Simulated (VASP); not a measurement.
# CaSb2: the relaxed cell at several levels, part 2 of 3

How much does the cell of CaSb2 depend on the functional? LASPH is on for some levels and off for others; the table marks which. The start is a computed cell from the Materials Project.

VASP 6.6.1, plane waves and PAW; the level of theory is named at each step.

Still holding for the runs below: The k-mesh is coarse for a metal.

So far. Step 2 (Relaxation with LDA): It ends with a largest force of 0.008 eV/Å and a pressure of -0.02 GPa.

**3. Relaxation with PBEsol**

This step: PBEsol; plane waves and PAW (Ca_sv, Sb) (VASP 6.6.1).

PBEsol restores the gradient expansion of exchange and is tuned for the cells of solids.

File INCAR:

```
SYSTEM = CaSb2
PREC = Accurate
ENCUT = 520
EDIFF = 1E-06
NELM = 100
ISMEAR = -1
SIGMA = 0.05
LREAL = .FALSE.
ALGO = Normal
GGA = PS
NBANDS = 26
LORBIT = 11
LWAVE = .FALSE.
LCHARG = .FALSE.
KPAR = 4
IBRION = 2
NSW = 60
ISIF = 3
EDIFFG = -0.01
```

File POSCAR:

```
CaSb2
1.0
    4.6967320623      0.0000000000      0.0000000000
    0.0000000000      4.2708039100      0.0000000000
   -2.0292980619      0.0000000000      8.7693030101
Ca Sb
2 4
Direct
    0.4092876500      0.2500000000      0.2877824600
    0.5907123500      0.7500000000      0.7122175400
    0.8003916700      0.2500000000      0.0194731400
    0.1996083300      0.7500000000      0.9805268600
    0.0499896000      0.2500000000      0.6169717100
    0.9500104000      0.7500000000      0.3830282900
```

File KPOINTS:

```
Automatic mesh
0
Gamma
6 6 3
0 0 0
```

Potentials, in the order of the species: Ca_sv and Sb (PBE family, release 64).

On the command line:

```bash
> mpirun -np 4 vasp_std
```

What it wrote:

```text
[banner, memory and clock lines left out]
running    4 mpi-ranks, on    1 nodes
 distrk:  each k-point on    1 cores,    4 groups
 distr:  one band on    1 cores,    1 groups

 POSCAR found type information on POSCAR CaSb
 POSCAR found :  2 types and       6 ions
 [... a notice as in an earlier step ...]

 LDA part: xc-table for (Slater+PW92), standard interpolation
 POSCAR, INCAR and KPOINTS ok, starting setup
 FFT: planning ... GRIDC
 FFT: planning ... GRID_SOFT
 FFT: planning ... GRID
 WAVECAR not read
 entering main loop
       N       E                     dE             d eps       ncg     rms          rms(c)
DAV:   1     0.297162523302E+03    0.29716E+03   -0.16873E+04  2080   0.132E+03
DAV:   2    -0.354957637197E+01   -0.30071E+03   -0.29709E+03  2308   0.332E+02
DAV:   3    -0.251280512593E+02   -0.21578E+02   -0.21317E+02  3396   0.731E+01
DAV:   4    -0.264295384182E+02   -0.13015E+01   -0.12956E+01  3288   0.157E+01
DAV:   5    -0.264951593498E+02   -0.65621E-01   -0.65610E-01  3176   0.279E+00    0.649E+00
DAV:   6    -0.263798409154E+02    0.11532E+00   -0.18393E-01  2856   0.250E+00    0.397E+00
DAV:   7    -0.263470412147E+02    0.32800E-01   -0.18289E-01  2766   0.285E+00    0.249E-01
DAV:   8    -0.263435731327E+02    0.34681E-02   -0.27109E-02  2620   0.882E-01    0.107E-01
DAV:   9    -0.263437441912E+02   -0.17106E-03   -0.20833E-03  3652   0.208E-01    0.534E-02
DAV:  10    -0.263437494834E+02   -0.52922E-05   -0.16233E-04  2742   0.781E-02    0.201E-02
DAV:  11    -0.263437580909E+02   -0.86075E-05   -0.19823E-05  3080   0.267E-02    0.540E-03
DAV:  12    -0.263437578939E+02    0.19697E-06   -0.26959E-06  2320   0.881E-03
   1 F= -.26343758E+02 E0= -.26339370E+02  d E =-.263438E+02
 curvature:   0.00 expect dE= 0.000E+00 dE for cont linesearch  0.000E+00
 trial: gam= 0.00000 g(F)=  0.115E-01 g(S)=  0.969E-01 ort = 0.000E+00 (trialstep = 0.100E+01)
 search vector abs. value=  0.108E+00
 bond charge predicted
       N       E                     dE             d eps       ncg     rms          rms(c)
DAV:   1    -0.267607152700E+02   -0.41696E+00   -0.11585E+01  2428   0.244E+01    0.327E+00
DAV:   2    -0.265121776319E+02    0.24854E+00   -0.95247E-01  3006   0.664E+00    0.203E+00
DAV:   3    -0.264017421109E+02    0.11044E+00   -0.58926E-01  3334   0.498E+00    0.658E-01
DAV:   4    -0.264007763750E+02    0.96574E-03   -0.78857E-02  2862   0.170E+00    0.296E-01
DAV:   5    -0.264028105655E+02   -0.20342E-02   -0.58488E-03  3348   0.389E-01    0.132E-01
DAV:   6    -0.264033446332E+02   -0.53407E-03   -0.91837E-04  3916   0.130E-01    0.700E-02
DAV:   7    -0.264034315188E+02   -0.86886E-04   -0.12802E-04  4054   0.527E-02    0.121E-02
DAV:   8    -0.264034349940E+02   -0.34752E-05   -0.12682E-05  3086   0.197E-02    0.782E-03
DAV:   9    -0.264034344291E+02    0.56488E-06   -0.89420E-07  1704   0.583E-03
   2 F= -.26403434E+02 E0= -.26399626E+02  d E =-.596765E-01
[... from here on, the cycles between the ionic steps are left out ...]
   3 F= -.26403739E+02 E0= -.26399934E+02  d E =-.599816E-01
   4 F= -.26433257E+02 E0= -.26428681E+02  d E =-.295174E-01
   5 F= -.26455336E+02 E0= -.26448069E+02  d E =-.515962E-01
   6 F= -.26465819E+02 E0= -.26458659E+02  d E =-.104832E-01
   7 F= -.26468994E+02 E0= -.26461907E+02  d E =-.136586E-01
   8 F= -.26474911E+02 E0= -.26468019E+02  d E =-.591680E-02
   9 F= -.26476129E+02 E0= -.26469359E+02  d E =-.713493E-02
  10 F= -.26477392E+02 E0= -.26470473E+02  d E =-.126306E-02
  11 F= -.26478390E+02 E0= -.26471141E+02  d E =-.226036E-02
  12 F= -.26479156E+02 E0= -.26471886E+02  d E =-.766354E-03
  13 F= -.26479490E+02 E0= -.26472240E+02  d E =-.110022E-02
  14 F= -.26479592E+02 E0= -.26472323E+02  d E =-.120262E-02
  15 F= -.26480096E+02 E0= -.26472906E+02  d E =-.504136E-03
  16 F= -.26480219E+02 E0= -.26473100E+02  d E =-.627258E-03
  17 F= -.26480751E+02 E0= -.26473648E+02  d E =-.531531E-03
  18 F= -.26481882E+02 E0= -.26474842E+02  d E =-.166293E-02
  19 F= -.26482154E+02 E0= -.26475334E+02  d E =-.193468E-02
  20 F= -.26482357E+02 E0= -.26475434E+02  d E =-.213765E-02
  21 F= -.26482549E+02 E0= -.26475599E+02  d E =-.192161E-03
  22 F= -.26482712E+02 E0= -.26475768E+02  d E =-.354373E-03
  23 F= -.26482903E+02 E0= -.26475871E+02  d E =-.191740E-03
 trial-energy change:   -0.000192  1 .order   -0.000191   -0.000543    0.000161
 step:   1.7396(harm=  1.7396)  dis= 0.00431  next Energy=   -26.482921 (dE=-0.210E-03)
 bond charge predicted
       N       E                     dE             d eps       ncg     rms          rms(c)
DAV:   1    -0.264829628525E+02   -0.60014E-04   -0.15249E-02  2080   0.836E-01    0.537E-02
DAV:   2    -0.264829482977E+02    0.14555E-04   -0.52174E-04  2824   0.172E-01    0.301E-02
DAV:   3    -0.264829231640E+02    0.25134E-04   -0.53414E-05  2980   0.506E-02    0.504E-03
DAV:   4    -0.264829229715E+02    0.19249E-06   -0.83222E-06  3250   0.142E-02
  24 F= -.26482923E+02 E0= -.26475911E+02  d E =-.211452E-03
 curvature:  -2.22 expect dE=-0.559E-04 dE for cont linesearch -0.849E-07
 trial: gam= 0.10401 g(F)=  0.116E-04 g(S)=  0.135E-04 ort =-0.485E-05 (trialstep = 0.215E+01)
 search vector abs. value=  0.308E-04
 reached required accuracy - stopping structural energy minimisation
```

Elapsed: 12 min, on 4 MPI ranks of AMD EPYC 7R43, shared host; peak memory 1.4 GiB.

Parts of OUTCAR (step 3):

```text
 Found     40 irreducible k-points:

   NELECT =      40.0000    total number of electrons

 E-fermi :   6.6594

 k-point     1 :       0.0000    0.0000    0.0000
  band No.  band energies     occupation
    ...
     15       3.8022      2.00000
     16       4.3462      2.00000
     17       4.3909      2.00000
     18       4.4906      2.00000
     19       6.0382      1.99999
     20       6.9948      0.00244
     21       7.3187      0.00000
     22       7.7082      0.00000
     23       8.2979      0.00000
     24       8.5330      0.00000
    ...

 k-point     2 :       0.1667    0.0000   -0.0000
  band No.  band energies     occupation
    ...
     16       4.0679      2.00000
     17       4.5627      2.00000
     18       4.6193      2.00000
     19       5.9934      2.00000
     20       6.4381      1.97634
     21       7.2460      0.00002
     22       7.3111      0.00000
     23       8.6059      0.00000
     24       8.9543      0.00000
     25       9.1454      0.00000
    ...

  Total        0.0220578     -0.0142264     -0.0267793      0.0000000      0.0000000     -0.0117083
  in kB        0.2165019     -0.1396347     -0.2628441      0.0000000      0.0000000     -0.1149190
  external PRESSURE =      -0.0619923 kB  Pullay stress =       0.0000000 kB

  energy-cutoff  :      520.00
  volume of cell :      163.23
      direct lattice vectors                 reciprocal lattice vectors
     4.553425160  0.000000000 -0.081984508     0.220613148  0.000000000  0.055442897
     0.000000000  4.275321743  0.000000000     0.000000000  0.233900525  0.000000000
    -2.116842224  0.000000000  8.423139021     0.002147283  0.000000000  0.119260225

 POSITION                                       TOTAL-FORCE (eV/Angst)
 -----------------------------------------------------------------------------------
      1.18430      1.06883      2.45415         0.002385      0.000000     -0.005423
      1.25229      3.20649      5.88700        -0.002385      0.000000      0.005423
      3.42013      1.06883      0.04386        -0.000752      0.000000      0.002172
     -0.98355      3.20649      8.29730         0.000752     -0.000000     -0.002172
     -1.03372      1.06883      5.24639         0.008873      0.000000     -0.001244
      3.47031      3.20649      3.09476        -0.008873      0.000000      0.001244
 -----------------------------------------------------------------------------------
    total drift:                                0.000000      0.000000     -0.000000

  FREE ENERGIE OF THE ION-ELECTRON SYSTEM (eV)
  ---------------------------------------------------
  free  energy   TOTEN  =       -26.4829229715 eV

  energy  without entropy=      -26.4688999234  energy(sigma->0) =      -26.47591145

 total charge
# of ion       s       p       d       tot
------------------------------------------
    1        2.033   5.838   0.301   8.173
    2        2.033   5.838   0.301   8.173
    3        1.196   1.186   0.030   2.412
    4        1.196   1.186   0.030   2.412
    5        1.187   1.243   0.028   2.457
    6        1.187   1.243   0.028   2.457
--------------------------------------------------
tot          8.832  16.535   0.716  26.083

[... 9 parts as in an earlier step ...]

[... 5 further parts left out ...]
```

The PAW data sets were made with PBE, which is usual practice but a small mismatch for other functionals.

The steps of the relaxation (22 of 24):

| step | energy less that of the first step (eV) | largest force (eV/Å) | pressure (GPa) | volume (Å³) |
| --- | --- | --- | --- | --- |
| 1 | 0.0000 | 0.3165 | -1.80 | 175.90 |
| 2 | -0.0597 | 0.4278 | 0.23 | 167.63 |
| 3 | -0.0600 | 0.4349 | 0.40 | 167.01 |
| 4 | -0.0895 | 0.2548 | 0.28 | 165.99 |
| 5 | -0.1116 | 0.1743 | 0.21 | 163.81 |
| 6 | -0.1221 | 0.1207 | -0.19 | 164.80 |
| 8 | -0.1312 | 0.0702 | -0.22 | 164.48 |
| 9 | -0.1324 | 0.0684 | 0.04 | 163.60 |
| 10 | -0.1336 | 0.0564 | 0.04 | 163.55 |
| 11 | -0.1346 | 0.0580 | 0.03 | 163.45 |
| 12 | -0.1354 | 0.0387 | -0.04 | 163.58 |
| 13 | -0.1357 | 0.0434 | -0.19 | 163.86 |
| 14 | -0.1358 | 0.0330 | -0.14 | 163.77 |
| 15 | -0.1363 | 0.0350 | -0.02 | 163.36 |
| 16 | -0.1365 | 0.0388 | 0.08 | 163.01 |
| 17 | -0.1370 | 0.0371 | 0.08 | 163.00 |
| 19 | -0.1384 | 0.0377 | 0.10 | 162.90 |
| 20 | -0.1386 | 0.0221 | 0.09 | 162.93 |
| 21 | -0.1388 | 0.0120 | -0.18 | 163.79 |
| 22 | -0.1390 | 0.0106 | -0.07 | 163.44 |
| 23 | -0.1391 | 0.0129 | 0.02 | 163.17 |
| 24 | -0.1392 | 0.0090 | -0.01 | 163.23 |

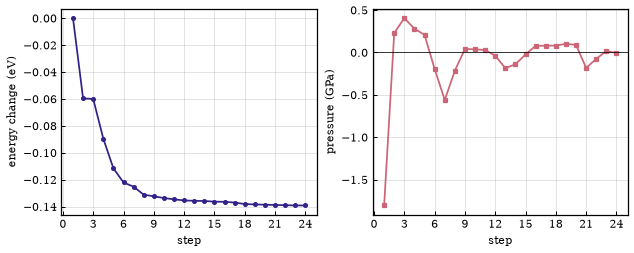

Energy and pressure along the relaxation.

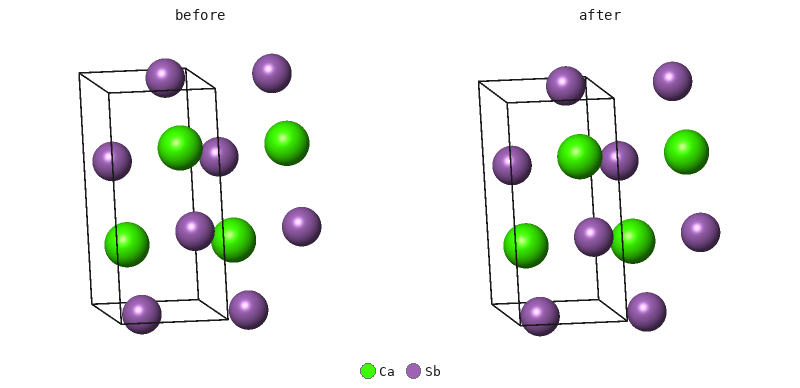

Before and after, at one scale.

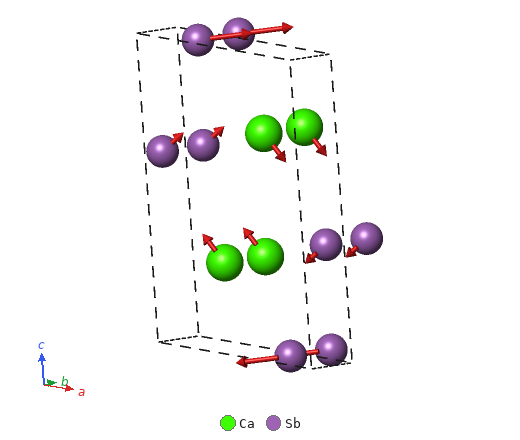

Displacements in the relaxation, exaggerated, measured against the changing cell; the longest in the cell stands for 0.19 Å. 1×2×1 cells are drawn.

| cell as run | before | after | change |
| --- | --- | --- | --- |
| a (Å) | 4.697 | 4.554 | -3.0 % |
| b (Å) | 4.271 | 4.275 | +0.1 % |
| c (Å) | 9.001 | 8.685 | -3.5 % |
| β (°) | 103.03 | 105.14 | +2.0 % |
| volume (Å³/atom) | 29.32 | 27.21 | -7.2 % |

The atoms that moved most (Å, as changes of fractional coordinates times the final cell):

| atom | dx | dy | dz | length |
| --- | --- | --- | --- | --- |
| Sb4 | 0.183 | 0.000 | 0.055 | 0.191 |
| Sb3 | -0.183 | 0.000 | -0.055 | 0.191 |
| Ca2 | 0.070 | 0.000 | -0.064 | 0.095 |
| Ca1 | -0.070 | 0.000 | 0.064 | 0.095 |
| Sb5 | 0.045 | 0.000 | 0.054 | 0.070 |
| Sb6 | -0.045 | 0.000 | -0.054 | 0.070 |

Final coordinates:

```xyz
6
Lattice="4.5534 0.0000 -0.0820 0.0000 4.2753 0.0000 -2.1168 0.0000 8.4231" Properties=species:S:1:pos:R:3 pbc="T T T"
Ca    1.1843    1.0688    2.4541
Ca    1.2523    3.2065    5.8870
Sb    3.4201    1.0688    0.0439
Sb   -0.9835    3.2065    8.2973
Sb   -1.0337    1.0688    5.2464
Sb    3.4703    3.2065    3.0948
```

Numbers from this step:

```
free energy (TOTEN)             : -26.48 eV
energy at zero smearing         : -26.48 eV
Fermi energy                    : 6.659 eV
pressure                        : -0.006199 GPa
SCF cycles over all ionic steps : 163
```

It ends at 27.21 Å³/atom, -7.2 % from the start, with -0.01 GPa left.

**4. Relaxation with r2SCAN**

This step: r2SCAN; plane waves and PAW (Ca_sv, Sb) (VASP 6.6.1).

r2SCAN adds the kinetic-energy density, costs more than a GGA and is run with LASPH.

INCAR, as its differences from that of step 3:

```diff
@@ -9,3 +9,4 @@
 ALGO = Normal
-GGA = PS
+METAGGA = R2SCAN
+LASPH = .TRUE.
 NBANDS = 26
```

POSCAR is that of step 3.

KPOINTS is that of step 3.

On the command line:

```bash
> mpirun -np 4 vasp_std
```

What it wrote:

```text
[banner, memory and clock lines left out]
running    4 mpi-ranks, on    1 nodes
[...]
[... a notice as in an earlier step ...]

 LDA part: xc-table for (None), standard interpolation
 POSCAR, INCAR and KPOINTS ok, starting setup
[...]
entering main loop
       N       E                     dE             d eps       ncg     rms          rms(c)
DAV:   1     0.211177234281E+03    0.21118E+03   -0.17506E+04  2080   0.137E+03
DAV:   2    -0.102348433140E+03   -0.31353E+03   -0.30979E+03  2302   0.345E+02
DAV:   3    -0.125405421058E+03   -0.23057E+02   -0.22772E+02  3414   0.763E+01
DAV:   4    -0.127180060846E+03   -0.17746E+01   -0.17607E+01  3440   0.174E+01
[...]
DAV:  12    -0.121151615903E+03   -0.43553E-05   -0.31083E-05  2712   0.389E-02    0.449E-03
DAV:  13    -0.121151617415E+03   -0.15121E-05   -0.14470E-06  2086   0.798E-03    0.253E-03
DAV:  14    -0.121151617975E+03   -0.55955E-06   -0.29347E-07  1482   0.396E-03
   1 F= -.12115162E+03 E0= -.12114779E+03  d E =-.121152E+03
[... from here on, the cycles between the ionic steps are left out ...]
   2 F= -.12115409E+03 E0= -.12115050E+03  d E =-.246949E-02
   3 F= -.12115635E+03 E0= -.12115303E+03  d E =-.472843E-02
   4 F= -.12115810E+03 E0= -.12115486E+03  d E =-.175011E-02
   5 F= -.12115960E+03 E0= -.12115659E+03  d E =-.325515E-02
   6 F= -.12116083E+03 E0= -.12115788E+03  d E =-.122514E-02
   7 F= -.12116095E+03 E0= -.12115801E+03  d E =-.134508E-02
   8 F= -.12116137E+03 E0= -.12115837E+03  d E =-.420846E-03
   9 F= -.12116168E+03 E0= -.12115854E+03  d E =-.733163E-03
  10 F= -.12116174E+03 E0= -.12115861E+03  d E =-.614716E-04
  11 F= -.12116177E+03 E0= -.12115865E+03  d E =-.912055E-04
[...]
reached required accuracy - stopping structural energy minimisation
```

Wall time 21 min (4 MPI ranks); peak memory 1.5 GiB; 84 min of CPU time.

Parts of OUTCAR (step 4):

```text
  Total        0.0046755     -0.0424373     -0.0344122      0.0000000      0.0000000      0.0092981
  in kB        0.0429133     -0.3895067     -0.3158490      0.0000000      0.0000000      0.0853417
  external PRESSURE =      -0.2208141 kB  Pullay stress =       0.0000000 kB

 POSITION                                       TOTAL-FORCE (eV/Angst)
 -----------------------------------------------------------------------------------
      1.30397      1.05914      2.50869         0.006375      0.000000     -0.006770
      1.26642      3.17742      6.27346        -0.006375      0.000000      0.006770
      3.65061      1.05914      0.10375        -0.000172      0.000000      0.003935
     -1.08022      3.17742      8.67839         0.000172     -0.000000     -0.003935
     -1.07413      1.05914      5.43689        -0.003886      0.000000     -0.008923
      3.64452      3.17742      3.34525         0.003886      0.000000      0.008923
 -----------------------------------------------------------------------------------
    total drift:                                0.000000     -0.000000     -0.000000

  FREE ENERGIE OF THE ION-ELECTRON SYSTEM (eV)
  ---------------------------------------------------
  free  energy   TOTEN  =      -121.1617709955 eV

  energy  without entropy=     -121.1555290470  energy(sigma->0) =     -121.15865002

[... 2 parts as in an earlier step ...]

[... 2 further parts left out ...]
[key lines of the parts left out:]
E-fermi :   6.2338
```

The steps of the relaxation:

| step | energy less that of the first step (eV) | largest force (eV/Å) | pressure (GPa) | volume (Å³) |
| --- | --- | --- | --- | --- |
| 1 | 0.0000 | 0.1446 | -0.09 | 175.90 |
| 2 | -0.0025 | 0.1193 | -0.02 | 175.47 |
| 3 | -0.0047 | 0.0775 | 0.16 | 174.48 |
| 4 | -0.0065 | 0.0595 | 0.04 | 174.70 |
| 5 | -0.0080 | 0.0566 | -0.19 | 175.16 |
| 6 | -0.0092 | 0.0413 | -0.02 | 174.50 |
| 7 | -0.0093 | 0.0358 | 0.04 | 174.23 |
| 8 | -0.0097 | 0.0250 | 0.03 | 174.27 |
| 9 | -0.0101 | 0.0147 | 0.01 | 174.35 |
| 10 | -0.0101 | 0.0122 | 0.00 | 174.44 |
| 11 | -0.0102 | 0.0097 | -0.02 | 174.56 |

| cell as run | before | after | change |
| --- | --- | --- | --- |
| a (Å) | 4.697 | 4.678 | -0.4 % |
| b (Å) | 4.271 | 4.237 | -0.8 % |
| c (Å) | 9.001 | 9.077 | +0.8 % |
| β (°) | 103.03 | 104.00 | +0.9 % |
| volume (Å³/atom) | 29.32 | 29.09 | -0.8 % |

The atoms that moved most (Å, as changes of fractional coordinates times the final cell):

| atom | dx | dy | dz | length |
| --- | --- | --- | --- | --- |
| Sb4 | 0.053 | 0.000 | 0.031 | 0.061 |
| Sb3 | -0.053 | 0.000 | -0.031 | 0.061 |
| Ca1 | -0.004 | 0.000 | -0.013 | 0.014 |
| Ca2 | 0.004 | 0.000 | 0.013 | 0.014 |
| Sb6 | 0.008 | 0.000 | 0.008 | 0.011 |
| Sb5 | -0.008 | 0.000 | -0.008 | 0.011 |

Final coordinates:

```xyz
6
Lattice="4.6781 0.0000 -0.0466 0.0000 4.2366 0.0000 -2.1077 0.0000 8.8287" Properties=species:S:1:pos:R:3 pbc="T T T"
Ca    1.3040    1.0591    2.5087
Ca    1.2664    3.1774    6.2735
Sb    3.6506    1.0591    0.1038
Sb   -1.0802    3.1774    8.6784
Sb   -1.0741    1.0591    5.4369
Sb    3.6445    3.1774    3.3453
```

It ends at 29.09 Å³/atom, -0.8 % from the start, with -0.02 GPa left.

(Part 2 of 3 ends here.)

[Lines on the potential files, build, host, timing and source positions are cut from VASP's logs without a mark.]

[Logs are printed without paths, hosts, clocks, repeated set-up lines and the standing remarks that a program may print on its own settings, such as how far it seeks lower states.]

[Hosts, paths, dates, database ids (printed as entryN), source tags and the programs' standing remarks are cut or masked in the printed files.]

[A measured line is paired with the nearest computed mode of its activity, which favours agreement.]

[In band tables of VASP the shares of atoms and orbitals are scaled to a sum of 1 inside the atoms' spheres.]
